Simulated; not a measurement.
# B2H7NSi: one molecule under many settings

Aim: run B2H7NSi under a spread of inputs, and see what each costs and gives.

Method: the settings change from run to run; program: unnamed code, Gaussian basis.

## Step 1: The geometry

The geometry comes from an earlier relaxation with PBE0-D4 in a triple-zeta def2 set; it is a stationary point, not always the lowest conformer.

SMILES `BB(N)[SiH3]`, 11 atoms, charge 0, spin multiplicity 1.

Atoms are counted from 1 here; the program's logs count them from 0.

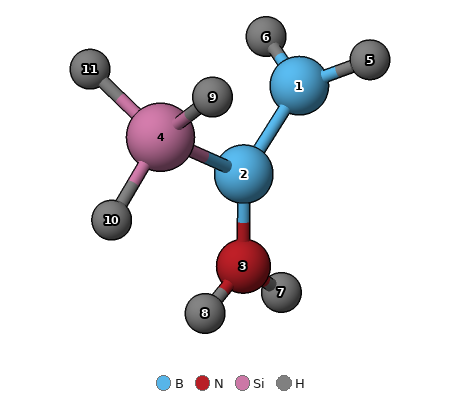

The structure; boron blue, nitrogen red, silicon pink, hydrogen grey; atoms are numbered from 1 in the order of the file.

## Step 2: BLYP/def2-TZVPD

Set apart from the defaults: a grid of angular degree 23, finite nuclei, the search for lower states set to light.

in.yaml

```yaml
crystal:
  periodic: [false, false, false]
  atoms:
    - {symbol: B, position_ang: [-1.025956, 1.474187, 0.047660]}
    - {symbol: B, position_ang: [-0.309641, 0.032451, 0.384472]}
    - {symbol: N, position_ang: [-0.482451, -0.877506, 1.420419]}
    - {symbol: Si, position_ang: [1.091615, -0.458812, -1.025894]}
    - {symbol: H, position_ang: [-1.965442, 1.554496, -0.695743]}
    - {symbol: H, position_ang: [-0.538052, 2.517027, 0.388409]}
    - {symbol: H, position_ang: [-1.140846, -0.746184, 2.170917]}
    - {symbol: H, position_ang: [0.037678, -1.736081, 1.498190]}
    - {symbol: H, position_ang: [0.502403, -0.592415, -2.387634]}
    - {symbol: H, position_ang: [1.710018, -1.772495, -0.667160]}
    - {symbol: H, position_ang: [2.185974, 0.548232, -1.113037]}
basis:
  gaussian: {orbitals: def2-TZVPD, final_grid: {core_spheres: 8, valence_spheres: 7, degree: 23}, nuclear_model: gaussian}
hamiltonian: {xc: {name: BLYP}}
scf: {lower_state_search: light}
```

Command:

```
> dft run in.yaml --threads 2 --pin off --events-out ev --progress --plain --max-ram 4352MiB
```

The log of the run:

```text
Functional definition: BLYP
  name "BLYP"
  cite "Becke, Phys. Rev. A 38, 3098 (1988) doi:10.1103/PhysRevA.38.3098"
  cite "Lee, Yang & Parr, Phys. Rev. B 37, 785 (1988) doi:10.1103/PhysRevB.37.785"
  parameter beta = 0.0042
  parameter a = 0.04918
  parameter b = 0.132
  parameter c = 0.2533
  parameter d = 0.349
  exchange = b88_x(beta = beta)
  correlation = lyp_c(a = a, b = b, c = c, d = d)
1141 factors; their error is unknown
mean field evaluation 1: about -10822.5242 eV, gradient 7.2e1 eV
mean field evaluation 2: about -10790.6252 eV, gradient 1.3e2 eV
mean field evaluation 4: about -10833.4325 eV, gradient 1.0e1 eV
mean field evaluation 8: about -10833.7779 eV, gradient 1.7e-1 eV
mean field evaluation 16: about -10833.7552 eV, gradient 2.7e-4 eV
mean field -10833.75515897 eV, -398.1331587091 hartree, gradient 6.6e-5 eV, S^2 0.000000; 0 other end points of the search recorded, 0 dependent functions left out
reference -10833.75564905 eV, -398.1331767193 hartree; 19, 19 occupied and 198, 198 virtual orbitals, 1141 factors
Total energy: -10833.75564905 eV, -398.1331767193 hartree
```

Run time: 1.2 s. Hardware: 2 threads of INTEL XEON PLATINUM 8581C at 2.10GHz, shared host.

## Step 3: HSE06/6-31G*

Options: charge -1, multiplicity 2, D4 dispersion, relativity set to scalar, high accuracy, the search for lower states set to full.

Changes to in.yaml since step 2:

```diff
@@ -15,4 +15,7 @@
 basis:
-  gaussian: {orbitals: def2-TZVPD, final_grid: {core_spheres: 8, valence_spheres: 7, degree: 23}, nuclear_model: gaussian}
-hamiltonian: {xc: {name: BLYP}}
-scf: {lower_state_search: light}
+  gaussian: {orbitals: "6-31G*"}
+total_charge: -1
+magnetization: {spin_polarized: true, initial_magnetization: 1}
+hamiltonian: {xc: {name: HSE06}, dispersion: d4, pseudopotentials: {relativity: scalar}}
+accuracy: high
+scf: {lower_state_search: full}
```

Launched as before.

The log of the run, cut to the lines that bear on the results:

```text
Functional definition: HSE06
  name "HSE06"
  cite "Heyd, Scuseria & Ernzerhof, J. Chem. Phys. 118, 8207 (2003) doi:10.1063/1.1564060"
  cite "Krukau, Vydrov, Izmaylov & Scuseria, J. Chem. Phys. 125, 224106 (2006) doi:10.1063/1.2404663"
  cite "Heyd & Scuseria, J. Chem. Phys. 120, 7274 (2004) doi:10.1063/1.1668634"
  cite "Ernzerhof & Perdew, J. Chem. Phys. 109, 3313 (1998) doi:10.1063/1.476928"
  cite "Perdew, Burke & Ernzerhof, Phys. Rev. Lett. 77, 3865 (1996) doi:10.1103/PhysRevLett.77.3865"
  parent pbe
[...]
  # The whole range is PBE's own exchange, as in plane waves. The composition of these papers is wPBEh.
[...]
1823 factors; integrals over basis functions are off by at most 3.8e-9 eV
113 factors; integrals over basis functions are off by at most 1.4e-9 eV
[...]
mean field -10841.12559567 eV, -398.4040172621 hartree, gradient 7.2e-8 eV, S^2 0.754631; 6 other end points of the search recorded, 0 dependent functions left out
reference -10841.12559948 eV, -398.4040174019 hartree; 20, 19 occupied and 58, 59 virtual orbitals, 1823 factors
Total energy: -10841.31416112 eV, -398.4109469144 hartree
Relativity: scalar
```

Run time: 10 s. Hardware: 2 threads of INTEL XEON PLATINUM 8581C at 2.10GHz, shared host; peak memory 0.52 GiB.

⟨S²⟩ 0.755.

## Step 4: B2GP-PLYP/pcseg-2

Set apart from the defaults: atoms shaken by 0.08 Å.

in.yaml

```yaml
crystal:
  periodic: [false, false, false]
  atoms:
    - {symbol: B, position_ang: [-0.985273, 1.471991, 0.077150]}
    - {symbol: B, position_ang: [-0.391026, -0.064410, 0.303329]}
    - {symbol: N, position_ang: [-0.476447, -0.807498, 1.562455]}
    - {symbol: Si, position_ang: [1.050429, -0.437192, -0.951160]}
    - {symbol: H, position_ang: [-2.048358, 1.596523, -0.759323]}
    - {symbol: H, position_ang: [-0.507814, 2.511365, 0.355575]}
    - {symbol: H, position_ang: [-1.076049, -0.726986, 2.171590]}
    - {symbol: H, position_ang: [-0.084029, -1.858805, 1.628517]}
    - {symbol: H, position_ang: [0.486919, -0.505474, -2.462725]}
    - {symbol: H, position_ang: [1.663712, -1.737008, -0.600590]}
    - {symbol: H, position_ang: [2.178685, 0.445986, -1.135304]}
basis:
  gaussian: {orbitals: pcseg-2}
hamiltonian: {xc: {name: B2GP-PLYP}}
```

The command is unchanged.

The log of the run, cut to the lines that bear on the results:

```text
Functional definition: B2GP-PLYP
  name "B2GP-PLYP"
  cite "Karton, Tarnopolsky, Lamère, Schatz & Martin, J. Phys. Chem. A 112, 12868 (2008) doi:10.1021/jp801805p"
  cite "Becke, Phys. Rev. A 38, 3098 (1988) doi:10.1103/PhysRevA.38.3098"
  cite "Lee, Yang & Parr, Phys. Rev. B 37, 785 (1988) doi:10.1103/PhysRevB.37.785"
[...]
1297 factors; integrals over basis functions are off by at most 1.0e-3 eV
[...]
mean field -10819.52104253 eV, -397.6100645783 hartree, gradient 9.5e-6 eV, S^2 0.000000; 0 other end points of the search recorded, 0 dependent functions left out
8 core orbitals not correlated: weight in the atoms' cores, before any rotation towards them, 1.000 or more for the frozen orbitals, at most 0.000 for the correlated occupied ones
reference -10819.52120067 eV, -397.6100703899 hartree; 11, 11 occupied and 203, 203 virtual orbitals, 1297 factors
second order -16.90177946 eV of doubles, -0.00000000 eV of singles
Total energy: -10825.60584128 eV, -397.8336768077 hartree
```

Wall time 3.5 s (2 threads of INTEL XEON PLATINUM 8581C at 2.10GHz, shared host).

## Step 5: wB97X-V/cc-pVDZ

Set apart from the defaults: atoms shaken by 0.08 Å, finite nuclei, high accuracy.

in.yaml

```yaml
crystal:
  periodic: [false, false, false]
  atoms:
    - {symbol: B, position_ang: [-0.941151, 1.421016, -0.033566]}
    - {symbol: B, position_ang: [-0.374757, -0.032449, 0.392207]}
    - {symbol: N, position_ang: [-0.408070, -0.740492, 1.439041]}
    - {symbol: Si, position_ang: [1.077476, -0.450566, -0.953149]}
    - {symbol: H, position_ang: [-1.950637, 1.691336, -0.847895]}
    - {symbol: H, position_ang: [-0.618943, 2.667256, 0.365027]}
    - {symbol: H, position_ang: [-1.084978, -0.855009, 2.191682]}
    - {symbol: H, position_ang: [0.133073, -1.670971, 1.500605]}
    - {symbol: H, position_ang: [0.587637, -0.528726, -2.544988]}
    - {symbol: H, position_ang: [1.738906, -1.895107, -0.648232]}
    - {symbol: H, position_ang: [2.280027, 0.503101, -1.162720]}
basis:
  gaussian: {orbitals: cc-pVDZ, nuclear_model: gaussian}
hamiltonian: {xc: {name: wB97X-V}}
accuracy: high
```

The command is unchanged.

The log of the run, cut to the lines that bear on the results:

```text
Functional definition: wB97X-V
  name "wB97X-V"
  cite "Mardirossian & Head-Gordon, Phys. Chem. Chem. Phys. 16, 9904 (2014) doi:10.1039/C3CP54374A"
  cite "Becke, J. Chem. Phys. 107, 8554 (1997) doi:10.1063/1.475007"
  cite "Vydrov & Van Voorhis, J. Chem. Phys. 133, 244103 (2010) doi:10.1063/1.3521275"
[...]
      + integral(e_c_pw_opposite_spin*poly(b97_u_opposite, cos0, cos1)) + vv10(b, c)
2281 factors; integrals over basis functions are off by at most 3.8e-9 eV
451 factors; integrals over basis functions are off by at most 2.3e-9 eV
[...]
mean field -10830.37446739 eV, -398.0089205853 hartree, gradient 2.8e-8 eV, S^2 0.000000; 0 other end points of the search recorded, 0 dependent functions left out
reference -10830.37446720 eV, -398.0089205780 hartree; 19, 19 occupied and 76, 76 virtual orbitals, 2281 factors
Total energy: -10830.37446720 eV, -398.0089205780 hartree
```

It took 17 s on 2 threads of INTEL XEON PLATINUM 8581C at 2.10GHz, shared host; peak memory 0.57 GiB.

## Step 6: wPBEh/def2-SVP

Options: high accuracy, the search for lower states set to full.

in.yaml

```yaml
crystal:
  periodic: [false, false, false]
  atoms:
    - {symbol: B, position_ang: [-1.025956, 1.474187, 0.047660]}
    - {symbol: B, position_ang: [-0.309641, 0.032451, 0.384472]}
    - {symbol: N, position_ang: [-0.482451, -0.877506, 1.420419]}
    - {symbol: Si, position_ang: [1.091615, -0.458812, -1.025894]}
    - {symbol: H, position_ang: [-1.965442, 1.554496, -0.695743]}
    - {symbol: H, position_ang: [-0.538052, 2.517027, 0.388409]}
    - {symbol: H, position_ang: [-1.140846, -0.746184, 2.170917]}
    - {symbol: H, position_ang: [0.037678, -1.736081, 1.498190]}
    - {symbol: H, position_ang: [0.502403, -0.592415, -2.387634]}
    - {symbol: H, position_ang: [1.710018, -1.772495, -0.667160]}
    - {symbol: H, position_ang: [2.185974, 0.548232, -1.113037]}
basis:
  gaussian: {orbitals: def2-SVP}
hamiltonian: {xc: {name: wPBEh}}
accuracy: high
scf: {lower_state_search: full}
output: {forces: true}
```

The command is unchanged.

The log of the run, cut to the lines that bear on the results:

```text
Functional definition: wPBEh
  name "wPBEh"
  cite "Heyd, Scuseria & Ernzerhof, J. Chem. Phys. 118, 8207 (2003) doi:10.1063/1.1564060"
  cite "Krukau, Vydrov, Izmaylov & Scuseria, J. Chem. Phys. 125, 224106 (2006) doi:10.1063/1.2404663"
  cite "Heyd & Scuseria, J. Chem. Phys. 120, 7274 (2004) doi:10.1063/1.1668634"
  cite "Ernzerhof & Perdew, J. Chem. Phys. 109, 3313 (1998) doi:10.1063/1.476928"
  cite "Perdew, Burke & Ernzerhof, Phys. Rev. Lett. 77, 3865 (1996) doi:10.1103/PhysRevLett.77.3865"
  parent pbe
[...]
2240 factors; integrals over basis functions are off by at most 1.1e-8 eV
110 factors; integrals over basis functions are off by at most 1.8e-9 eV
[...]
mean field -10822.84270542 eV, -397.7321334381 hartree, gradient 7.9e-8 eV, S^2 0.000000; 0 other end points of the search recorded, 0 dependent functions left out
[...]
Atom 1 at    -0.309641     0.032451     0.384472 Å, force     0.079932    -0.153493     0.030922 eV/Å
Atom 2 at    -0.482451    -0.877506     1.420419 Å, force     0.029591     0.094891    -0.123154 eV/Å
Atom 3 at     1.091615    -0.458812    -1.025894 Å, force    -0.087862     0.049982     0.072309 eV/Å
Atom 4 at    -1.965442     1.554496    -0.695743 Å, force    -0.245745     0.021572    -0.178576 eV/Å
Atom 5 at    -0.538052     2.517027     0.388409 Å, force     0.115705     0.265381     0.095921 eV/Å
Atom 6 at    -1.140846    -0.746184     2.170917 Å, force    -0.184479     0.039772     0.207969 eV/Å
Atom 7 at     0.037678    -1.736081     1.498190 Å, force     0.137232    -0.242984     0.034779 eV/Å
Atom 8 at     0.502403    -0.592415    -2.387634 Å, force    -0.049988    -0.017305    -0.147595 eV/Å
Atom 9 at     1.710018    -1.772495    -0.667160 Å, force     0.071382    -0.134292     0.025889 eV/Å
Atom 10 at     2.185974     0.548232    -1.113037 Å, force     0.120701     0.098067    -0.018462 eV/Å
Dipole moment:    -0.140859    -0.296213     0.448734 e Å
```

Wall time 3.9 s (2 threads of INTEL XEON PLATINUM 8581C at 2.10GHz, shared host).

Largest force 0.305 eV/Å, dipole 2.67 D.

(Part 1 of 2 ends here.)

Hardware used for the timed runs behind this: 2 threads of Intel Xeon Platinum 8581C. The machines were shared, and the program was a development build.
